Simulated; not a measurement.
**SeO (singlet): PBE, BLYP, r2SCAN, B97M-V, PBE0, B3LYP, wB97M-V, B2PLYP over vertical spin and charge gaps, def2-QZVPP**

How well do these functionals follow the top wave-function level for SeO (singlet) over vertical spin and charge gaps?

Computed with an electronic-structure code, Gaussian basis. Level: def2-QZVPP, all electrons in the functionals, frozen cores in the correlation of double hybrids and RPA.

To be run: PBE, BLYP, r2SCAN, B97M-V, PBE0, B3LYP, wB97M-V, B2PLYP, at charge 0, singlet; charge 0, triplet; charge 1, doublet.

6 further runs of the same task are left out: 6 set aside as unsound or not needed.

### Step 1. The geometry

The geometry is a PBE0/def2-TZVP stationary point (not a proven minimum). No spin-orbit coupling is included. The filled d shell of Se may be among the frozen orbitals whatever the setting's name suggests; the logs give the count.

2 atoms, charge 0, spin multiplicity 1.

Atoms are counted from 1 here; the program's logs count them from 0.

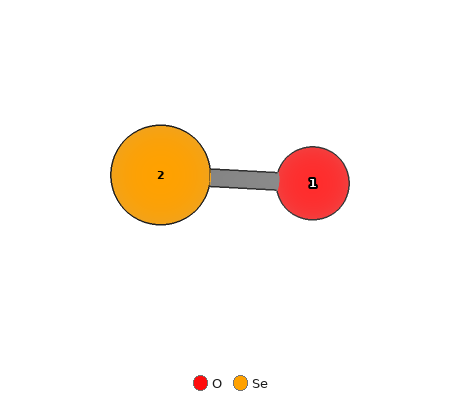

The geometry (oxygen red, selenium orange); atoms are numbered from 1 in the order of the file.

Geometry (Å):

```mol
OSe
  3D, bonds by distance, orders not assigned

  2  1  0  0  0  0  0  0  0  0999 V2000
    0.0000    0.0000    0.0000 O   0  0
    0.0000    0.0000    1.6340 Se  0  0
  1  2  8  0
M  END
```

No dispersion term is added; B97M-V, wB97M-V hold VV10 nonlocal correlation. B3LYP takes the VWN-RPA correlation.

The geometry shown and the zero of energy belong to the point charge 0, singlet. The yardstick, RCCSD(T), and other wave-function levels (R restricted, U unrestricted, valence and pair active spaces) come from earlier runs.

### Step 2. PBE, charge 0, singlet

The input, in.yaml:

```yaml
crystal:
  periodic: [false, false, false]
  atoms:
    - {symbol: O, position_ang: [0.000000, 0.000000, 0.000000]}
    - {symbol: Se, position_ang: [0.000000, 0.000000, 1.634000]}
basis:
  gaussian: {orbitals: "def2-QZVPP.json"}
magnetization: {spin_polarized: true, initial_magnetization: 0}
hamiltonian: {xc: {name: PBE}}
output: {orbitals: {seedname: orbitals}}
```

Run with:

```
$ dft run in.yaml --threads 1 --pin off --events-out ev --progress --plain --max-ram 2393MiB
```

The log of the run:

```text
Functional definition: PBE
  name "PBE"
  cite "Perdew, Burke & Ernzerhof, Phys. Rev. Lett. 77, 3865 (1996) doi:10.1103/PhysRevLett.77.3865"
  parent pbe
  parameter kappa = 0.804
  parameter beta = 0.06672455060314922
  exchange = pbe_x(kappa = kappa, mu = beta*pi^2/3)
  correlation = pbe_c(beta = beta)
674 factors; their error is unknown
mean field evaluation 1: about -67375.3552 eV, gradient 5.1e1 eV
mean field evaluation 2: about -67270.1545 eV, gradient 1.4e2 eV
mean field evaluation 4: about -67383.9586 eV, gradient 1.5e1 eV
mean field evaluation 8: about -67384.6442 eV, gradient 6.5e0 eV
mean field evaluation 16: about -67384.7857 eV, gradient 1.6e-3 eV
mean field evaluation 32: about -67383.9576 eV, gradient 1.5e1 eV
mean field evaluation 64: about -67384.7857 eV, gradient 1.3e-5 eV
mean field evaluation 96: about -67385.5060 eV, gradient 6.0e0 eV
mean field -67385.66185221 eV, -2476.3773974267 hartree, gradient 6.9e-6 eV, S^2 1.004470; 9 other end points of the search recorded, 0 dependent functions left out
reference -67385.66187905 eV, -2476.3773984131 hartree; 21, 21 occupied and 125, 125 virtual orbitals, 674 factors
Total energy: -67385.66187905 eV, -2476.3773984131 hartree
```

Run time: 18 s. Hardware: 1 thread of Arm Neoverse V1, shared host.

From the report: ⟨S²⟩ of the determinant 1.004 (pure singlet: 0.00). The determinant is far from a pure spin state, so its energy mixes those of several spin states (harmless only where they are near-degenerate, as at dissociation).

### Step 3. PBE, charge 0, triplet

Edit in.yaml of step 2 so:

```diff
@@ -7,3 +7,3 @@
   gaussian: {orbitals: "def2-QZVPP.json"}
-magnetization: {spin_polarized: true, initial_magnetization: 0}
+magnetization: {spin_polarized: true, initial_magnetization: 2}
 hamiltonian: {xc: {name: PBE}}
```

The command is unchanged.

The log of the run:

```text
Functional definition: PBE
  name "PBE"
  cite "Perdew, Burke & Ernzerhof, Phys. Rev. Lett. 77, 3865 (1996) doi:10.1103/PhysRevLett.77.3865"
  parent pbe
  parameter kappa = 0.804
  parameter beta = 0.06672455060314922
  exchange = pbe_x(kappa = kappa, mu = beta*pi^2/3)
  correlation = pbe_c(beta = beta)
674 factors; their error is unknown
mean field evaluation 1: about -67377.2950 eV, gradient 5.0e1 eV
mean field evaluation 2: about -67275.9670 eV, gradient 1.4e2 eV
mean field evaluation 4: about -67385.5758 eV, gradient 9.5e0 eV
mean field evaluation 8: about -67385.9320 eV, gradient 2.2e-2 eV
mean field evaluation 16: about -67385.9261 eV, gradient 2.2e-5 eV
mean field -67385.92611770 eV, -2476.3871090044 hartree, gradient 2.2e-5 eV, S^2 2.004409; 0 other end points of the search recorded, 0 dependent functions left out
reference -67385.92614536 eV, -2476.3871100206 hartree; 22, 20 occupied and 124, 126 virtual orbitals, 674 factors
Total energy: -67385.92614536 eV, -2476.3871100206 hartree
```

It took 3.2 s on 1 thread of Arm Neoverse V1, shared host.

From the report: ⟨S²⟩ of the determinant 2.004 (pure triplet: 2.00).

From charge 0, singlet: -0.264 eV.

### Step 4. PBE, charge 1, doublet

Edit in.yaml of step 3 so:

```diff
@@ -7,3 +7,4 @@
   gaussian: {orbitals: "def2-QZVPP.json"}
-magnetization: {spin_polarized: true, initial_magnetization: 2}
+total_charge: 1
+magnetization: {spin_polarized: true, initial_magnetization: 1}
 hamiltonian: {xc: {name: PBE}}
```

The command is unchanged.

The log of the run:

```text
Functional definition: PBE
  name "PBE"
  cite "Perdew, Burke & Ernzerhof, Phys. Rev. Lett. 77, 3865 (1996) doi:10.1103/PhysRevLett.77.3865"
  parent pbe
  parameter kappa = 0.804
  parameter beta = 0.06672455060314922
  exchange = pbe_x(kappa = kappa, mu = beta*pi^2/3)
  correlation = pbe_c(beta = beta)
674 factors; their error is unknown
mean field evaluation 1: about -67343.6334 eV, gradient 9.3e1 eV
mean field evaluation 2: about -67116.8452 eV, gradient 1.8e2 eV
mean field evaluation 4: about -67375.5840 eV, gradient 1.3e1 eV
mean field evaluation 8: about -67375.8832 eV, gradient 8.0e-1 eV
mean field evaluation 16: about -67375.8799 eV, gradient 1.5e-3 eV
mean field evaluation 32: about -67375.8799 eV, gradient 4.4e-5 eV
mean field -67375.87986302 eV, -2476.0179159545 hartree, gradient 4.4e-5 eV, S^2 0.752141; 3 other end points of the search recorded, 0 dependent functions left out
reference -67375.87989195 eV, -2476.0179170175 hartree; 21, 20 occupied and 125, 126 virtual orbitals, 674 factors
Total energy: -67375.87989195 eV, -2476.0179170175 hartree
```

It took 6 s on 1 thread of Arm Neoverse V1, shared host.

From the report: ⟨S²⟩ of the determinant 0.752 (pure doublet: 0.75).

From charge 0, singlet: +9.782 eV.

### Step 5. BLYP, charge 0, singlet

The input, in.yaml:

```yaml
crystal:
  periodic: [false, false, false]
  atoms:
    - {symbol: O, position_ang: [0.000000, 0.000000, 0.000000]}
    - {symbol: Se, position_ang: [0.000000, 0.000000, 1.634000]}
basis:
  gaussian: {orbitals: "def2-QZVPP.json"}
magnetization: {spin_polarized: true, initial_magnetization: 0}
hamiltonian: {xc: {name: BLYP}}
```

Launched as before.

The log of the run, cut to the lines that bear on the results:

```text
Functional definition: BLYP
  name "BLYP"
  cite "Becke, Phys. Rev. A 38, 3098 (1988) doi:10.1103/PhysRevA.38.3098"
  cite "Lee, Yang & Parr, Phys. Rev. B 37, 785 (1988) doi:10.1103/PhysRevB.37.785"
[...]
674 factors; their error is unknown
[...]
mean field -67398.54415958 eV, -2476.8508134905 hartree, gradient 8.5e-6 eV, S^2 1.003797; 7 other end points of the search recorded, 0 dependent functions left out
reference -67398.54439628 eV, -2476.8508221892 hartree; 21, 21 occupied and 125, 125 virtual orbitals, 674 factors
Total energy: -67398.54439628 eV, -2476.8508221892 hartree
```

Wall time 18 s (1 thread of Arm Neoverse V1, shared host).

From the report: ⟨S²⟩ of the determinant 1.004 (pure singlet: 0.00). The determinant is far from a pure spin state, so its energy mixes those of several spin states (harmless only where they are near-degenerate, as at dissociation).

### Step 6. BLYP, charge 0, triplet

Edit in.yaml of step 5 so:

```diff
@@ -7,3 +7,3 @@
   gaussian: {orbitals: "def2-QZVPP.json"}
-magnetization: {spin_polarized: true, initial_magnetization: 0}
+magnetization: {spin_polarized: true, initial_magnetization: 2}
 hamiltonian: {xc: {name: BLYP}}
```

The command is unchanged.

The log of the run:

```text
Functional definition: BLYP
  name "BLYP"
  cite "Becke, Phys. Rev. A 38, 3098 (1988) doi:10.1103/PhysRevA.38.3098"
  cite "Lee, Yang & Parr, Phys. Rev. B 37, 785 (1988) doi:10.1103/PhysRevB.37.785"
  parameter beta = 0.0042
  parameter a = 0.04918
  parameter b = 0.132
  parameter c = 0.2533
  parameter d = 0.349
  exchange = b88_x(beta = beta)
  correlation = lyp_c(a = a, b = b, c = c, d = d)
674 factors; their error is unknown
mean field evaluation 1: about -67389.2191 eV, gradient 5.3e1 eV
mean field evaluation 2: about -67251.8338 eV, gradient 1.5e2 eV
mean field evaluation 4: about -67398.4538 eV, gradient 9.9e0 eV
mean field evaluation 8: about -67398.7877 eV, gradient 2.1e-1 eV
mean field evaluation 16: about -67398.7821 eV, gradient 2.7e-5 eV
mean field -67398.78206143 eV, -2476.8595562223 hartree, gradient 2.7e-5 eV, S^2 2.004443; 0 other end points of the search recorded, 0 dependent functions left out
reference -67398.78229792 eV, -2476.8595649132 hartree; 22, 20 occupied and 124, 126 virtual orbitals, 674 factors
Total energy: -67398.78229792 eV, -2476.8595649132 hartree
```

It took 3.1 s on 1 thread of Arm Neoverse V1, shared host.

From the report: ⟨S²⟩ of the determinant 2.004 (pure triplet: 2.00).

From charge 0, singlet: -0.238 eV.

### Step 7. BLYP, charge 1, doublet

Edit in.yaml of step 6 so:

```diff
@@ -7,3 +7,4 @@
   gaussian: {orbitals: "def2-QZVPP.json"}
-magnetization: {spin_polarized: true, initial_magnetization: 2}
+total_charge: 1
+magnetization: {spin_polarized: true, initial_magnetization: 1}
 hamiltonian: {xc: {name: BLYP}}
```

Launched as before.

The log of the run:

```text
Functional definition: BLYP
  name "BLYP"
  cite "Becke, Phys. Rev. A 38, 3098 (1988) doi:10.1103/PhysRevA.38.3098"
  cite "Lee, Yang & Parr, Phys. Rev. B 37, 785 (1988) doi:10.1103/PhysRevB.37.785"
  parameter beta = 0.0042
  parameter a = 0.04918
  parameter b = 0.132
  parameter c = 0.2533
  parameter d = 0.349
  exchange = b88_x(beta = beta)
  correlation = lyp_c(a = a, b = b, c = c, d = d)
674 factors; their error is unknown
mean field evaluation 1: about -67355.0158 eV, gradient 9.6e1 eV
mean field evaluation 2: about -67119.9194 eV, gradient 1.9e2 eV
mean field evaluation 4: about -67388.5294 eV, gradient 1.4e1 eV
mean field evaluation 8: about -67388.8898 eV, gradient 7.9e-1 eV
mean field evaluation 16: about -67388.8863 eV, gradient 1.6e-3 eV
mean field -67388.88629021 eV, -2476.4958933373 hartree, gradient 7.5e-5 eV, S^2 0.751891; 1 other end points of the search recorded, 0 dependent functions left out
reference -67388.88651693 eV, -2476.4959016692 hartree; 21, 20 occupied and 125, 126 virtual orbitals, 674 factors
Total energy: -67388.88651693 eV, -2476.4959016692 hartree
```

Run time: 6 s. Hardware: 1 thread of Arm Neoverse V1, shared host.

From the report: ⟨S²⟩ of the determinant 0.752 (pure doublet: 0.75).

From charge 0, singlet: +9.658 eV.

### Step 8. r2SCAN, charge 0, singlet

The input, in.yaml:

```yaml
crystal:
  periodic: [false, false, false]
  atoms:
    - {symbol: O, position_ang: [0.000000, 0.000000, 0.000000]}
    - {symbol: Se, position_ang: [0.000000, 0.000000, 1.634000]}
basis:
  gaussian: {orbitals: "def2-QZVPP.json"}
magnetization: {spin_polarized: true, initial_magnetization: 0}
hamiltonian: {xc: {name: r2SCAN}}
```

Launched as before.

The log of the run, cut to the lines that bear on the results:

```text
Functional definition: r2SCAN
  name "r2SCAN"
  cite "Furness, Kaplan, Ning, Perdew & Sun, J. Phys. Chem. Lett. 11, 8208 (2020) doi:10.1021/acs.jpclett.0c02405"
  cite "Furness, Kaplan, Ning, Perdew & Sun, J. Phys. Chem. Lett. 11, 9248 (2020) doi:10.1021/acs.jpclett.0c03077"
  parent r2scan
[...]
674 factors; their error is unknown
[...]
mean field -67395.95765251 eV, -2476.7557611088 hartree, gradient 1.8e-5 eV, S^2 1.010188; 6 other end points of the search recorded, 0 dependent functions left out
reference -67395.95766217 eV, -2476.7557614639 hartree; 21, 21 occupied and 125, 125 virtual orbitals, 674 factors
Total energy: -67395.95766217 eV, -2476.7557614639 hartree
```

It took 46 s on 1 thread of Arm Neoverse V1, shared host; peak memory 0.29 GiB.

From the report: ⟨S²⟩ of the determinant 1.010 (pure singlet: 0.00). The determinant is far from a pure spin state, so its energy mixes those of several spin states (harmless only where they are near-degenerate, as at dissociation).

### Step 9. r2SCAN, charge 0, triplet

Edit in.yaml of step 8 so:

```diff
@@ -7,3 +7,3 @@
   gaussian: {orbitals: "def2-QZVPP.json"}
-magnetization: {spin_polarized: true, initial_magnetization: 0}
+magnetization: {spin_polarized: true, initial_magnetization: 2}
 hamiltonian: {xc: {name: r2SCAN}}
```

The command is unchanged.

The log of the run:

```text
Functional definition: r2SCAN
  name "r2SCAN"
  cite "Furness, Kaplan, Ning, Perdew & Sun, J. Phys. Chem. Lett. 11, 8208 (2020) doi:10.1021/acs.jpclett.0c02405"
  cite "Furness, Kaplan, Ning, Perdew & Sun, J. Phys. Chem. Lett. 11, 9248 (2020) doi:10.1021/acs.jpclett.0c03077"
  parent r2scan
  parameter k0 = 0.174
  parameter k1 = 0.065
  parameter a1 = 4.9479
  exchange = r2scan_x(k0 = k0, k1 = k1, a1 = a1)
  correlation = r2scan_c
674 factors; their error is unknown
mean field evaluation 1: about -67388.9453 eV, gradient 4.5e1 eV
mean field evaluation 2: about -67314.4000 eV, gradient 1.3e2 eV
mean field evaluation 4: about -67396.1456 eV, gradient 6.4e0 eV
mean field evaluation 8: about -67396.2896 eV, gradient 1.6e-1 eV
mean field evaluation 16: about -67396.2846 eV, gradient 7.5e-5 eV
mean field -67396.28462080 eV, -2476.7677769721 hartree, gradient 7.8e-5 eV, S^2 2.011863; 0 other end points of the search recorded, 0 dependent functions left out
reference -67396.28463065 eV, -2476.7677773337 hartree; 22, 20 occupied and 124, 126 virtual orbitals, 674 factors
Total energy: -67396.28463065 eV, -2476.7677773337 hartree
```

Run time: 7.5 s. Hardware: 1 thread of Arm Neoverse V1, shared host.

From the report: ⟨S²⟩ of the determinant 2.012 (pure triplet: 2.00).

From charge 0, singlet: -0.327 eV.

### Step 10. r2SCAN, charge 1, doublet

Edit in.yaml of step 9 so:

```diff
@@ -7,3 +7,4 @@
   gaussian: {orbitals: "def2-QZVPP.json"}
-magnetization: {spin_polarized: true, initial_magnetization: 2}
+total_charge: 1
+magnetization: {spin_polarized: true, initial_magnetization: 1}
 hamiltonian: {xc: {name: r2SCAN}}
```

Same command.

The log of the run, cut to the lines that bear on the results:

```text
Functional definition: r2SCAN
  name "r2SCAN"
  cite "Furness, Kaplan, Ning, Perdew & Sun, J. Phys. Chem. Lett. 11, 8208 (2020) doi:10.1021/acs.jpclett.0c02405"
  cite "Furness, Kaplan, Ning, Perdew & Sun, J. Phys. Chem. Lett. 11, 9248 (2020) doi:10.1021/acs.jpclett.0c03077"
  parent r2scan
[...]
674 factors; their error is unknown
[...]
mean field -67385.93767070 eV, -2476.3875335691 hartree, gradient 5.9e-6 eV, S^2 0.756126; 3 other end points of the search recorded, 0 dependent functions left out
reference -67385.93768099 eV, -2476.3875339475 hartree; 21, 20 occupied and 125, 126 virtual orbitals, 674 factors
Total energy: -67385.93768099 eV, -2476.3875339475 hartree
```

It took 25 s on 1 thread of Arm Neoverse V1, shared host; peak memory 0.26 GiB.

From the report: ⟨S²⟩ of the determinant 0.756 (pure doublet: 0.75).

From charge 0, singlet: +10.020 eV.

### Step 11. B97M-V, charge 0, singlet

The input, in.yaml:

```yaml
crystal:
  periodic: [false, false, false]
  atoms:
    - {symbol: O, position_ang: [0.000000, 0.000000, 0.000000]}
    - {symbol: Se, position_ang: [0.000000, 0.000000, 1.634000]}
basis:
  gaussian: {orbitals: "def2-QZVPP.json"}
magnetization: {spin_polarized: true, initial_magnetization: 0}
hamiltonian: {xc: {name: B97M-V}}
```

Same command.

The log of the run, cut to the lines that bear on the results:

```text
Functional definition: B97M-V
  name "B97M-V"
  cite "Mardirossian & Head-Gordon, J. Chem. Phys. 142, 074111 (2015) doi:10.1063/1.4907719"
  cite "Becke, J. Chem. Phys. 107, 8554 (1997) doi:10.1063/1.475007"
  cite "Vydrov & Van Voorhis, J. Chem. Phys. 133, 244103 (2010) doi:10.1063/1.3521275"
  # Of w^i u^j: cxij and so on, Table III.
[...]
  gx(w, u) = cx00 + cx01*u + cx02*u^2 + (cx10 + cx11*u)*w
  gss(w, u) = css00 + css02*u^2 + css10*w + (css32*w^3 + css42*w^4)*u^2
  gos(w, u) = cos00 + cos01*u + cos03*u^3 + cos10*w + cos32*w^3*u^2
[...]
      + integral(e_c_pw_mod_opposite_spin*gos(b97_w_opposite, b97_u_opposite)) + vv10(b, c)
674 factors; their error is unknown
[...]
mean field -67384.52730118 eV, -2476.3357034455 hartree, gradient 2.0e-5 eV, S^2 1.009445; 7 other end points of the search recorded, 0 dependent functions left out
reference -67384.52733970 eV, -2476.3357048607 hartree; 21, 21 occupied and 125, 125 virtual orbitals, 674 factors
Total energy: -67384.52733970 eV, -2476.3357048607 hartree
```

Run time: 58 s. Hardware: 1 thread of Arm Neoverse V1, shared host; peak memory 0.31 GiB.

From the report: ⟨S²⟩ of the determinant 1.009 (pure singlet: 0.00). The determinant is far from a pure spin state, so its energy mixes those of several spin states (harmless only where they are near-degenerate, as at dissociation).

### Step 12. B97M-V, charge 0, triplet

Edit in.yaml of step 11 so:

```diff
@@ -7,3 +7,3 @@
   gaussian: {orbitals: "def2-QZVPP.json"}
-magnetization: {spin_polarized: true, initial_magnetization: 0}
+magnetization: {spin_polarized: true, initial_magnetization: 2}
 hamiltonian: {xc: {name: B97M-V}}
```

The command is unchanged.

The log of the run, cut to the lines that bear on the results:

```text
Functional definition: B97M-V
  name "B97M-V"
  cite "Mardirossian & Head-Gordon, J. Chem. Phys. 142, 074111 (2015) doi:10.1063/1.4907719"
  cite "Becke, J. Chem. Phys. 107, 8554 (1997) doi:10.1063/1.475007"
  cite "Vydrov & Van Voorhis, J. Chem. Phys. 133, 244103 (2010) doi:10.1063/1.3521275"
  # Of w^i u^j: cxij and so on, Table III.
[...]
  gx(w, u) = cx00 + cx01*u + cx02*u^2 + (cx10 + cx11*u)*w
  gss(w, u) = css00 + css02*u^2 + css10*w + (css32*w^3 + css42*w^4)*u^2
  gos(w, u) = cos00 + cos01*u + cos03*u^3 + cos10*w + cos32*w^3*u^2
[...]
      + integral(e_c_pw_mod_opposite_spin*gos(b97_w_opposite, b97_u_opposite)) + vv10(b, c)
674 factors; their error is unknown
[...]
mean field -67384.81742759 eV, -2476.3463653942 hartree, gradient 4.9e-5 eV, S^2 2.010962; 0 other end points of the search recorded, 0 dependent functions left out
reference -67384.81746692 eV, -2476.3463668397 hartree; 22, 20 occupied and 124, 126 virtual orbitals, 674 factors
Total energy: -67384.81746692 eV, -2476.3463668397 hartree
```

It took 12 s on 1 thread of Arm Neoverse V1, shared host.

From the report: ⟨S²⟩ of the determinant 2.011 (pure triplet: 2.00).

From charge 0, singlet: -0.290 eV.

### Step 13. B97M-V, charge 1, doublet

Edit in.yaml of step 12 so:

```diff
@@ -7,3 +7,4 @@
   gaussian: {orbitals: "def2-QZVPP.json"}
-magnetization: {spin_polarized: true, initial_magnetization: 2}
+total_charge: 1
+magnetization: {spin_polarized: true, initial_magnetization: 1}
 hamiltonian: {xc: {name: B97M-V}}
```

Launched as before.

The log of the run, cut to the lines that bear on the results:

```text
Functional definition: B97M-V
  name "B97M-V"
  cite "Mardirossian & Head-Gordon, J. Chem. Phys. 142, 074111 (2015) doi:10.1063/1.4907719"
  cite "Becke, J. Chem. Phys. 107, 8554 (1997) doi:10.1063/1.475007"
  cite "Vydrov & Van Voorhis, J. Chem. Phys. 133, 244103 (2010) doi:10.1063/1.3521275"
  # Of w^i u^j: cxij and so on, Table III.
[...]
  gx(w, u) = cx00 + cx01*u + cx02*u^2 + (cx10 + cx11*u)*w
  gss(w, u) = css00 + css02*u^2 + css10*w + (css32*w^3 + css42*w^4)*u^2
  gos(w, u) = cos00 + cos01*u + cos03*u^3 + cos10*w + cos32*w^3*u^2
[...]
      + integral(e_c_pw_mod_opposite_spin*gos(b97_w_opposite, b97_u_opposite)) + vv10(b, c)
674 factors; their error is unknown
[...]
mean field -67374.59372442 eV, -2475.9706512327 hartree, gradient 2.3e-5 eV, S^2 0.754936; 3 other end points of the search recorded, 0 dependent functions left out
reference -67374.59376636 eV, -2475.9706527739 hartree; 21, 20 occupied and 125, 126 virtual orbitals, 674 factors
Total energy: -67374.59376636 eV, -2475.9706527739 hartree
```

It took 22 s on 1 thread of Arm Neoverse V1, shared host; peak memory 0.27 GiB.

From the report: ⟨S²⟩ of the determinant 0.755 (pure doublet: 0.75).

From charge 0, singlet: +9.934 eV.

### Step 14. PBE0, charge 0, singlet

The input, in.yaml:

```yaml
crystal:
  periodic: [false, false, false]
  atoms:
    - {symbol: O, position_ang: [0.000000, 0.000000, 0.000000]}
    - {symbol: Se, position_ang: [0.000000, 0.000000, 1.634000]}
basis:
  gaussian: {orbitals: "def2-QZVPP.json"}
magnetization: {spin_polarized: true, initial_magnetization: 0}
hamiltonian: {xc: {name: PBE0}}
output: {orbitals: {seedname: orbitals}}
```

The command is unchanged.

The log of the run, cut to the lines that bear on the results:

```text
Functional definition: PBE0
  name "PBE0"
  cite "Adamo & Barone, J. Chem. Phys. 110, 6158 (1999) doi:10.1063/1.478522"
  cite "Perdew, Burke & Ernzerhof, Phys. Rev. Lett. 77, 3865 (1996) doi:10.1103/PhysRevLett.77.3865"
  parent pbe
[...]
736 factors; their error is unknown
[...]
mean field -67387.25283141 eV, -2476.4358648338 hartree, gradient 2.5e-5 eV, S^2 1.010052; 5 other end points of the search recorded, 0 dependent functions left out
reference -67387.25285109 eV, -2476.4358655570 hartree; 21, 21 occupied and 125, 125 virtual orbitals, 736 factors
Total energy: -67387.25285109 eV, -2476.4358655570 hartree
```

Run time: 21 s. Hardware: 1 thread of Arm Neoverse V1, shared host; peak memory 0.3 GiB.

From the report: ⟨S²⟩ of the determinant 1.010 (pure singlet: 0.00). The determinant is far from a pure spin state, so its energy mixes those of several spin states (harmless only where they are near-degenerate, as at dissociation).

(Continued in part 2 of 2.)
